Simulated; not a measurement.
Molecular dynamics of C₆H₁₀O₂ (part 1 of 3)

- system: C₆H₁₀O₂, SMILES COC(=O)C1CCC1
- method: RKS PBE-d3bjatm/def2-SVP

The geometry comes from this level: PBE0-D4/def2-TZVP. Figures and captions count atoms from 1; the log counts them from 0 in places.

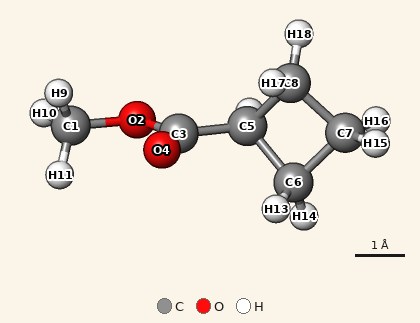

The structure as given in the input (ball-and-stick view, seen at a tilt; atoms are numbered from 1 in the order of the input). Bond lengths as drawn: C–C 1.50 to 1.55 Å, C–H 1.09 Å and C–O 1.20 to 1.42 Å.

Results in brief:

```json
{"quantity": "outcome", "value": "finished"}
{"quantity": "mean temperature over the second half", "value": "768 K"}
{"quantity": "trajectory", "value": "30 steps, 15 fs"}
{"quantity": "ensemble", "value": "nvt_langevin"}
{"quantity": "temperature in the input", "value": "1500 K"}
{"quantity": "time step", "value": "0.5 fs"}
{"quantity": "potential energy (last step)", "value": "−10456.9371 eV"}
{"quantity": "mean-field energy (last step)", "value": "−10456.5397 eV"}
{"quantity": "dispersion energy (last step)", "value": "−0.3973 eV"}
{"quantity": "SCF solution under orbital rotations (last step)", "value": "stable"}
{"quantity": "largest force (length of the vector) (last step)", "value": "5.565 eV/Å"}
{"quantity": "dipole moment (last step)", "value": "1.99 D"}
{"quantity": "hardware", "value": "2 CPU threads, shared host"}
{"quantity": "wall time", "value": "98 s (CPU time 3.2 min)"}
{"quantity": "peak memory", "value": "0.26 GiB"}
```

Remarks:

So short a trajectory is not equilibrated. The logged temperature at the start can lie below the typed one, since it is counted over all degrees of freedom. The temperature stays far from the 1500 K of the thermostat over the second half: the run isn't equilibrated.

Input:
```yaml
crystal:
  periodic: [false, false, false]
  atoms:
    - {symbol: C, position_ang: [0.838765, -2.833018, -1.325823]}
    - {symbol: O, position_ang: [-0.043344, -1.918428, -0.683805]}
    - {symbol: C, position_ang: [0.470294, -0.704378, -0.442277]}
    - {symbol: O, position_ang: [1.593702, -0.393191, -0.741288]}
    - {symbol: C, position_ang: [-0.508487, 0.199669, 0.237430]}
    - {symbol: C, position_ang: [-0.690512, 1.611177, -0.364614]}
    - {symbol: C, position_ang: [-0.726315, 2.178039, 1.065039]}
    - {symbol: C, position_ang: [-0.032223, 0.888967, 1.537198]}
    - {symbol: H, position_ang: [1.726212, -3.003988, -0.714793]}
    - {symbol: H, position_ang: [0.275629, -3.755849, -1.446470]}
    - {symbol: H, position_ang: [1.152288, -2.446953, -2.296794]}
    - {symbol: H, position_ang: [-1.462688, -0.308911, 0.376359]}
    - {symbol: H, position_ang: [0.218834, 1.909118, -0.889317]}
    - {symbol: H, position_ang: [-1.553762, 1.769772, -1.011740]}
    - {symbol: H, position_ang: [-0.219901, 3.125820, 1.249868]}
    - {symbol: H, position_ang: [-1.747952, 2.246194, 1.444854]}
    - {symbol: H, position_ang: [1.054035, 0.993650, 1.524502]}
    - {symbol: H, position_ang: [-0.344564, 0.442319, 2.481667]}
basis:
  gaussian: {orbitals: def2-SVP}
hamiltonian: {xc: {name: PBE}, dispersion: d3bjatm}
md: {timestep: 0.5 fs, n_steps: 30, ensemble: nvt_langevin, temperature: 1500, initial_velocities: maxwell_boltzmann, friction: 0.01, seed: 668}
```

Launched with:
```bash
dft run in.yaml --threads 2 --pin off --events-out ev --progress --plain --max-ram 32768MiB --backend cpu
```

The program's output:
```
Functional definition: PBE
  name "PBE"
  cite "Perdew, Burke & Ernzerhof, Phys. Rev. Lett. 77, 3865 (1996) doi:10.1103/PhysRevLett.77.3865"
  parent pbe
  parameter kappa = 0.804
  parameter beta = 0.06672455060314922
  exchange = pbe_x(kappa = kappa, mu = beta*pi^2/3)
  correlation = pbe_c(beta = beta)
1814 factors; their error is unknown
mean field evaluation 1: about -10443.4241 eV, gradient 7.9e1 eV
mean field evaluation 2: about -10419.0513 eV, gradient 1.3e2 eV
mean field evaluation 4: about -10458.0503 eV, gradient 1.3e1 eV
mean field evaluation 8: about -10458.3744 eV, gradient 3.5e-1 eV
mean field evaluation 16: about -10458.2802 eV, gradient 4.6e-4 eV
mean field -10458.28019991 eV, -384.3347084698 hartree, gradient 6.1e-5 eV, S^2 0.000000; 0 other end points of the search recorded, 0 dependent functions left out
the calculation of the forces begins
reference -10458.28023960 eV, -384.3347099285 hartree; 31, 31 occupied and 131, 131 virtual orbitals, 1814 factors
md step     0: t =     0.00 fs  T =  1416.7 K  F+E_penalty+E_count = -10458.68484430 eV  E_kin = 3.296130 eV  (31 SCF iters)
these checks for a lower state are left out or cut short: starts, cluster_reference, orbital_swaps, neighbouring_geometries, increment
1814 factors; their error is unknown
mean field -10458.25006496 eV, -384.3336010308 hartree, gradient 1.2e-5 eV, S^2 0.000000; 0 other end points of the search recorded, 0 dependent functions left out
the calculation of the forces begins
reference -10458.25010475 eV, -384.3336024929 hartree; 31, 31 occupied and 131, 131 virtual orbitals, 1814 factors
md step     1: t =     0.50 fs  T =  1394.1 K  F+E_penalty+E_count = -10458.65443843 eV  E_kin = 3.243587 eV  (32 SCF iters, 3 dispersion substeps)
[... from here on the SCF iterations and repeated set-up lines of each step are left out, up to the last step ...]
md step     2: t =     1.00 fs  T =  1366.7 K  F+E_penalty+E_count = -10458.52878523 eV  E_kin = 3.179846 eV  (32 SCF iters, 3 dispersion substeps)
md step     3: t =     1.50 fs  T =  1229.9 K  F+E_penalty+E_count = -10458.32326235 eV  E_kin = 2.861558 eV  (32 SCF iters, 3 dispersion substeps)
md step     4: t =     2.00 fs  T =  1139.2 K  F+E_penalty+E_count = -10458.06870819 eV  E_kin = 2.650513 eV  (32 SCF iters, 3 dispersion substeps)
md step     5: t =     2.50 fs  T =   978.2 K  F+E_penalty+E_count = -10457.79041123 eV  E_kin = 2.276002 eV  (32 SCF iters, 3 dispersion substeps)
md step     6: t =     3.00 fs  T =   862.8 K  F+E_penalty+E_count = -10457.51612010 eV  E_kin = 2.007511 eV  (32 SCF iters, 3 dispersion substeps)
md step     7: t =     3.50 fs  T =   765.6 K  F+E_penalty+E_count = -10457.26680861 eV  E_kin = 1.781385 eV  (32 SCF iters, 3 dispersion substeps)
md step     8: t =     4.00 fs  T =   677.1 K  F+E_penalty+E_count = -10457.05958441 eV  E_kin = 1.575507 eV  (32 SCF iters, 3 dispersion substeps)
md step     9: t =     4.50 fs  T =   629.4 K  F+E_penalty+E_count = -10456.91066874 eV  E_kin = 1.464485 eV  (34 SCF iters, 3 dispersion substeps)
md step    10: t =     5.00 fs  T =   618.8 K  F+E_penalty+E_count = -10456.83219437 eV  E_kin = 1.439722 eV  (34 SCF iters, 3 dispersion substeps)
md step    11: t =     5.50 fs  T =   621.7 K  F+E_penalty+E_count = -10456.81549242 eV  E_kin = 1.446577 eV  (34 SCF iters, 3 dispersion substeps)
md step    12: t =     6.00 fs  T =   617.3 K  F+E_penalty+E_count = -10456.83332261 eV  E_kin = 1.436325 eV  (34 SCF iters, 3 dispersion substeps)
md step    13: t =     6.50 fs  T =   617.1 K  F+E_penalty+E_count = -10456.86959085 eV  E_kin = 1.435791 eV  (34 SCF iters, 3 dispersion substeps)
md step    14: t =     7.00 fs  T =   652.0 K  F+E_penalty+E_count = -10456.90595480 eV  E_kin = 1.516963 eV  (34 SCF iters, 3 dispersion substeps)
md step    15: t =     7.50 fs  T =   631.2 K  F+E_penalty+E_count = -10456.91221074 eV  E_kin = 1.468586 eV  (34 SCF iters, 3 dispersion substeps)
md step    16: t =     8.00 fs  T =   664.4 K  F+E_penalty+E_count = -10456.87939371 eV  E_kin = 1.545814 eV  (33 SCF iters, 3 dispersion substeps)
md step    17: t =     8.50 fs  T =   630.4 K  F+E_penalty+E_count = -10456.81982845 eV  E_kin = 1.466682 eV  (34 SCF iters, 3 dispersion substeps)
md step    18: t =     9.00 fs  T =   625.1 K  F+E_penalty+E_count = -10456.77033758 eV  E_kin = 1.454320 eV  (34 SCF iters, 3 dispersion substeps)
md step    19: t =     9.50 fs  T =   628.5 K  F+E_penalty+E_count = -10456.78459839 eV  E_kin = 1.462241 eV  (34 SCF iters, 3 dispersion substeps)
md step    20: t =    10.00 fs  T =   641.4 K  F+E_penalty+E_count = -10456.89584391 eV  E_kin = 1.492264 eV  (33 SCF iters, 3 dispersion substeps)
md step    21: t =    10.50 fs  T =   712.3 K  F+E_penalty+E_count = -10457.07066254 eV  E_kin = 1.657338 eV  (34 SCF iters, 3 dispersion substeps)
md step    22: t =    11.00 fs  T =   827.1 K  F+E_penalty+E_count = -10457.24506267 eV  E_kin = 1.924386 eV  (34 SCF iters, 3 dispersion substeps)
md step    23: t =    11.50 fs  T =   913.3 K  F+E_penalty+E_count = -10457.38276196 eV  E_kin = 2.124941 eV  (34 SCF iters, 3 dispersion substeps)
md step    24: t =    12.00 fs  T =   980.7 K  F+E_penalty+E_count = -10457.45202368 eV  E_kin = 2.281726 eV  (34 SCF iters, 3 dispersion substeps)
md step    25: t =    12.50 fs  T =   929.8 K  F+E_penalty+E_count = -10457.43737066 eV  E_kin = 2.163412 eV  (34 SCF iters, 3 dispersion substeps)
md step    26: t =    13.00 fs  T =   891.3 K  F+E_penalty+E_count = -10457.36149974 eV  E_kin = 2.073698 eV  (33 SCF iters, 3 dispersion substeps)
md step    27: t =    13.50 fs  T =   875.9 K  F+E_penalty+E_count = -10457.25145408 eV  E_kin = 2.037892 eV  (34 SCF iters, 3 dispersion substeps)
md step    28: t =    14.00 fs  T =   799.5 K  F+E_penalty+E_count = -10457.13297487 eV  E_kin = 1.860139 eV  (33 SCF iters, 3 dispersion substeps)
md step    29: t =    14.50 fs  T =   794.2 K  F+E_penalty+E_count = -10457.02408599 eV  E_kin = 1.847940 eV  (34 SCF iters, 3 dispersion substeps)
these checks for a lower state are left out or cut short: starts, cluster_reference, orbital_swaps, neighbouring_geometries, increment
1814 factors; their error is unknown
mean field -10456.53968103 eV, -384.2707455807 hartree, gradient 1.5e-5 eV, S^2 0.000000; 0 other end points of the search recorded, 0 dependent functions left out
the calculation of the forces begins
reference -10456.53972128 eV, -384.2707470598 hartree; 31, 31 occupied and 131, 131 virtual orbitals, 1814 factors
1814 factors; their error is unknown
mean field evaluation 256: about -10456.6357 eV, gradient 4.2e-1 eV
mean field -10456.53968103 eV, -384.2707455807 hartree, gradient 2.8e-5 eV, S^2 0.000000; 1 other end points of the search recorded, 0 dependent functions left out
the calculation of the forces begins
reference -10456.53972128 eV, -384.2707470598 hartree; 31, 31 occupied and 131, 131 virtual orbitals, 1814 factors
md step    30: t =    15.00 fs  T =   746.9 K  F+E_penalty+E_count = -10456.93702962 eV  E_kin = 1.737727 eV  (33 SCF iters, 3 dispersion substeps)
```

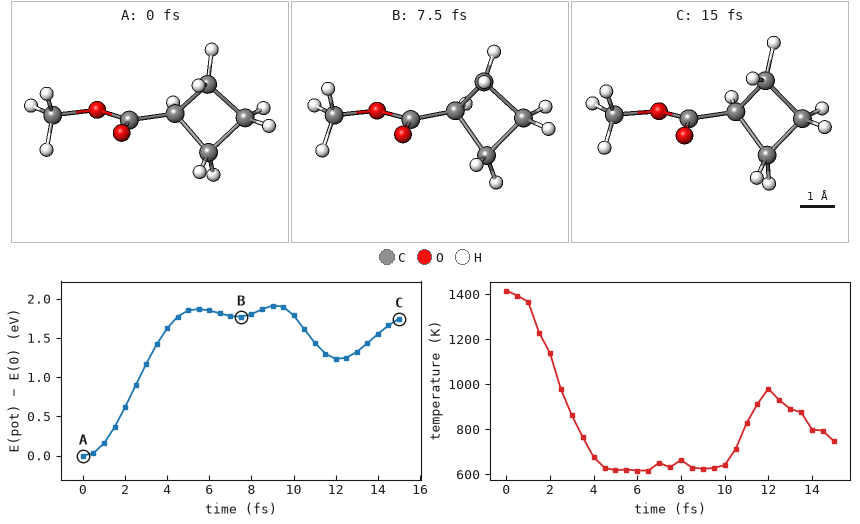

Frames of the molecular dynamics (ball-and-stick, seen at a tilt) above the curves, on which the letters mark them. The trajectory kept here has 31 frames over 15 fs. The temperature starts at 1417 K, ranges from 617 to 1417 K and averages 768 K over the second half. The potential energy ends 1.748 eV above its first value. After an unweighted best fit of the last frame on the first, the root-mean-square displacement is 0.15 Å, and H14 has moved furthest (0.26 Å).

```
Total energy: -10456.93706987 eV, -384.2853493512 hartree
Atom 0 at     0.844370    -2.839967    -1.195423 Å, force     1.419327    -1.387531     0.096154 eV/Å
Atom 1 at    -0.100656    -1.879528    -0.693678 Å, force     0.948231    -2.454373    -0.650620 eV/Å
Atom 2 at     0.449731    -0.750727    -0.395207 Å, force     2.398697     5.003994    -0.422429 eV/Å
Atom 3 at     1.614915    -0.311323    -0.685954 Å, force    -2.925901    -2.349180     0.867696 eV/Å
Atom 4 at    -0.579270     0.205777     0.211477 Å, force    -0.759343    -2.365195    -0.577113 eV/Å
Atom 5 at    -0.668720     1.602147    -0.582116 Å, force     1.868990    -0.586321    -0.390169 eV/Å
Atom 6 at    -0.790295     2.150113     0.863641 Å, force     1.457230     2.211573     1.390134 eV/Å
Atom 7 at    -0.084376     0.848382     1.556956 Å, force    -2.316057     0.497547     0.340975 eV/Å
Atom 8 at     1.720788    -3.074311    -0.488622 Å, force    -1.115187     0.550589    -0.116115 eV/Å
Atom 9 at     0.268339    -3.786682    -1.285888 Å, force     0.157429     0.239840    -0.421426 eV/Å
Atom 10 at     1.436709    -2.541632    -2.115199 Å, force    -1.077768     0.078842     0.294711 eV/Å
Atom 11 at    -1.619306    -0.420517     0.354081 Å, force     2.025977     1.667058    -0.441325 eV/Å
Atom 12 at     0.375685     1.900879    -1.134815 Å, force    -1.757136    -0.934468     1.698502 eV/Å
Atom 13 at    -1.360045     1.782242    -1.477707 Å, force    -0.175916    -0.310091     1.476858 eV/Å
Atom 14 at    -0.125638     3.110361     1.059352 Å, force    -1.640246    -1.071658    -0.200907 eV/Å
Atom 15 at    -1.892888     2.253871     1.187310 Å, force     1.382931     0.062575    -0.155332 eV/Å
Atom 16 at     1.038472     0.808414     1.670519 Å, force    -0.713034     0.521979    -0.379603 eV/Å
Atom 17 at    -0.563806     0.484994     2.615052 Å, force     0.821778     0.624820    -2.409990 eV/Å
Dipole moment:    -0.249798    -0.331333     0.001707 e Å
```

Trajectory as extended XYZ (Å, eV, eV/Å), 26 of the 31 frames kept, from step=0 to step=30:
```
18
Properties=species:S:1:pos:R:3:forces:R:3 step=0 time_fs=0.0 energy=-10458.68484 temperature=1416.7
C     0.8388   -2.8330   -1.3258   -0.2651   0.1302   0.1422
O    -0.0433   -1.9184   -0.6838   -0.5255  -0.4802   0.0211
C     0.4703   -0.7044   -0.4423   -0.7393   0.0669   0.2856
O     1.5937   -0.3932   -0.7413    1.3772   0.4186  -0.3518
C    -0.5085    0.1997    0.2374    0.1600   0.0715  -0.0271
C    -0.6905    1.6112   -0.3646   -0.0845  -0.0502   0.2567
C    -0.7263    2.1780    1.0650    0.1446  -0.1647  -0.1130
C    -0.0322    0.8890    1.5372   -0.2206   0.0995  -0.1343
H     1.7262   -3.0040   -0.7148    0.5193  -0.1018   0.2906
H     0.2756   -3.7558   -1.4465   -0.2683  -0.5162  -0.0844
H     1.1523   -2.4470   -2.2968    0.2216   0.1869  -0.5295
H    -1.4627   -0.3089    0.3764   -0.4902  -0.2709   0.0690
H     0.2188    1.9091   -0.8893    0.4732   0.1451  -0.2855
H    -1.5538    1.7698   -1.0117   -0.4607   0.0940  -0.3679
H    -0.2199    3.1258    1.2499    0.2648   0.5267   0.1085
H    -1.7480    2.2462    1.4449   -0.5239   0.0493   0.2004
H     1.0540    0.9937    1.5245    0.5695   0.0401  -0.0037
H    -0.3446    0.4423    2.4817   -0.1524  -0.2449   0.5231
18
Properties=species:S:1:pos:R:3:forces:R:3 step=1 time_fs=0.5 energy=-10458.65444 temperature=1394.1
C     0.8413   -2.8302   -1.3214   -0.2409   0.0613   0.3454
O    -0.0436   -1.9197   -0.6850   -0.4712  -0.1504   0.0530
C     0.4771   -0.6994   -0.4395   -1.7951  -0.5144   0.4264
O     1.5905   -0.3928   -0.7389    2.1184   0.6788  -0.5136
C    -0.5077    0.1982    0.2437    0.0513   0.2601  -0.3045
C    -0.6921    1.6090   -0.3768    0.6547   0.0332   0.5241
C    -0.7294    2.1757    1.0579    0.0125   0.1616   0.0491
C    -0.0291    0.8824    1.5342   -0.6163   0.2609   0.6090
H     1.7138   -3.0077   -0.6878    0.5372  -0.0851   0.1447
H     0.2797   -3.7465   -1.4461   -0.3911  -0.7357  -0.0587
H     1.1463   -2.4676   -2.2990    0.3691   0.3254  -0.6107
H    -1.4854   -0.2648    0.3847   -0.3414  -0.4877   0.0576
H     0.2600    1.8917   -0.8647   -0.0624   0.0992  -0.2123
H    -1.5491    1.7848   -1.0231   -0.4354   0.0532  -0.5003
H    -0.2215    3.1371    1.2406    0.1036   0.1689   0.0470
H    -1.7590    2.2564    1.4483   -0.1642  -0.0297   0.0399
H     1.0571    1.0156    1.5450    0.4477  -0.1077   0.0120
H    -0.3862    0.4429    2.4927    0.2234   0.0080  -0.1081
18
Properties=species:S:1:pos:R:3:forces:R:3 step=2 time_fs=1.0 energy=-10458.52879 temperature=1366.7
C     0.8438   -2.8276   -1.3170   -0.2351  -0.0769   0.5146
O    -0.0440   -1.9212   -0.6863   -0.4216   0.1696   0.0836
C     0.4836   -0.6945   -0.4374   -2.8757  -1.0758   0.5902
O     1.5873   -0.3919   -0.7361    2.9015   0.9407  -0.6945
C    -0.5071    0.1973    0.2492   -0.1080   0.3829  -0.5694
C    -0.6937    1.6071   -0.3896    1.4533   0.1290   0.7832
C    -0.7322    2.1732    1.0505   -0.0792   0.5089   0.2122
C    -0.0256    0.8756    1.5315   -1.0054   0.4765   1.2329
H     1.7017   -3.0121   -0.6604    0.5291  -0.0617  -0.0313
H     0.2812   -3.7397   -1.4449   -0.4551  -0.8656  -0.0247
H     1.1386   -2.4876   -2.3030    0.5040   0.4319  -0.6402
H    -1.5078   -0.2216    0.3921   -0.1502  -0.6711   0.0409
H     0.3019    1.8744   -0.8432   -0.6729   0.0570  -0.1361
H    -1.5448    1.8009   -1.0352   -0.4043   0.0108  -0.6144
H    -0.2206    3.1482    1.2320   -0.0697  -0.1975  -0.0156
H    -1.7694    2.2666    1.4528    0.1701  -0.1074  -0.1209
H     1.0599    1.0379    1.5638    0.3195  -0.2590   0.0225
H    -0.4271    0.4426    2.5019    0.5998   0.2078  -0.6329
```

Hardware: 2 threads of AMD EPYC 7R13. The machine was shared with other jobs. The program was a development build.
